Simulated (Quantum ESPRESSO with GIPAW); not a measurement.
# Reading a static ¹¹⁹Sn powder pattern: SnO₂

Cassiterite (SnO₂) in the tetragonal space group P4₂/mnm. The magnetic shielding tensors come from a GIPAW calculation (PBEsol, Quantum ESPRESSO), after the atoms had been relaxed with PBE in the given cell. The plot shows what the Sn site would give in a powder that doesn't spin, from the shielding tensor alone; couplings to other nuclei are left out, and 1.7 ppm of broadening is added. No reference line is used, so all values count from the isotropic shift.

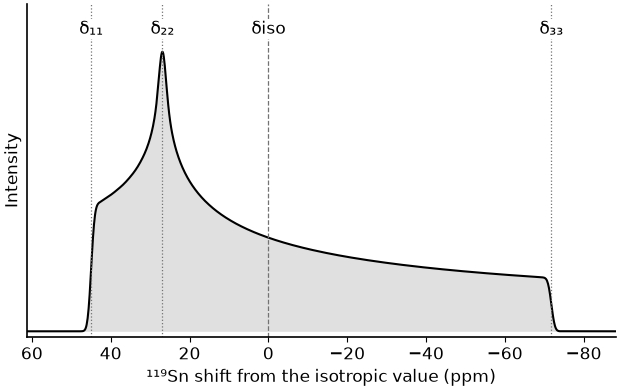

**At which shifts do the tensor's principal values lie?** 45.0, 26.9 and −71.8 ppm: the two ends and the peak between them.

**Where would the line stand under fast magic-angle spinning?** At zero, their mean.

**How large is the span?** 116.8 ppm.

Each Sn atom has six O at 2.05 to 2.06 Å. No spin–orbit coupling is included, which matters for Sn and for light atoms bound to it.

Wall times in the study that this comes from, which may hold more runs than are used here (PBEsol, SnO2, 6 atoms, k-mesh 9×9×14, cutoff 55 Ry), all on 4 MPI ranks of Arm Neoverse V1, shared host:

| program | run | wall time |
| --- | --- | --- |
| Quantum ESPRESSO's pw.x | SCF | 2.7 min |
| Quantum ESPRESSO's gipaw.x | NMR shieldings | 31 min |

Each time is that of one step. Some steps read the files of earlier runs, which need not all be listed here.

[This study's Quantum ESPRESSO runs used a patched development version (8.0dev).]
